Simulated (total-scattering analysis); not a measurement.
# Heating the spinel solid solution Mn(Al₀.₆₆,Cr₀.₃₄)₂O₄: what happens to the pair distribution function

448 atoms of the spinel solid solution Mn(Al₀.₆₆,Cr₀.₃₄)₂O₄ were heated step by step at zero pressure. The method: classical molecular dynamics, Morse and Coulomb pair potential with partial charges (Pedone, Malavasi, Menziani, Cormack and Segre, J. Phys. Chem. B 110, 11780 (2006)). On the left stands the X-ray G(r) at four temperatures, each an average over 5.2 ps, on the right the mean square displacement along one direction.

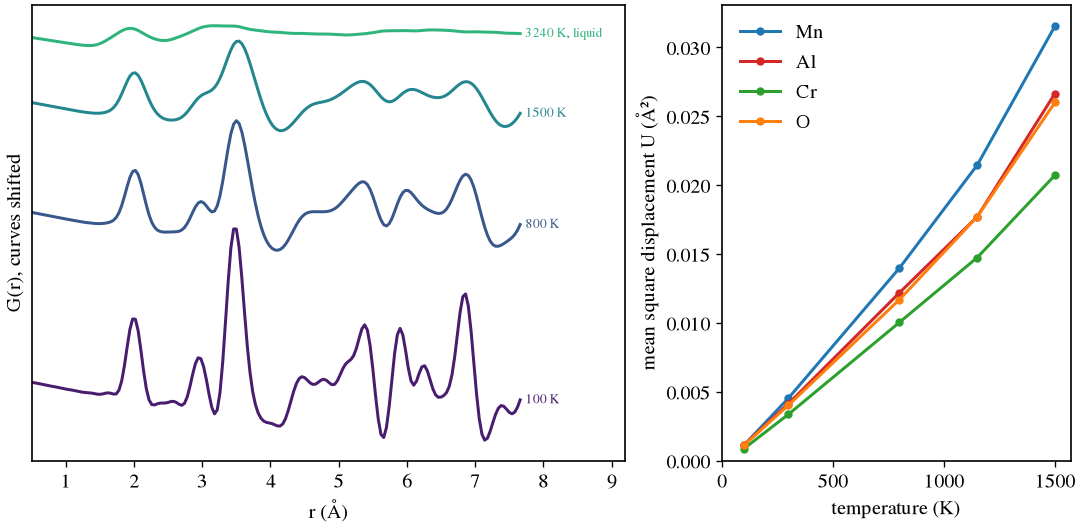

The peaks of G(r) are the distances between atoms; small ripples between them can come from the limited range of Q. Heating makes them wider and lower, since every atom swings further: U of O grows from 0.0040 Å² at 300 K to 0.026 Å² at 1500 K. Over that range T rises 5.0-fold and U between 6.2-fold (Cr) and 6.9-fold (Mn), more than in proportion, since the vibrations aren't quite harmonic. The motion is classical, so U goes to zero with the temperature; real atoms keep their zero-point motion. The crystal still holds at 1500 K, and the run at 3240 K is liquid. The melting point can't be read off from that: a small perfect crystal without a surface overheats, so it may even lie below 1500 K.

Values given without a source come from calculations.

Run time: 2.1 min on 1 thread of AMD EPYC 9R14 (Zen 4), shared host (LAMMPS, dynamics of 58015 steps in all, Mn16Al21Cr11O64, 448 atoms).
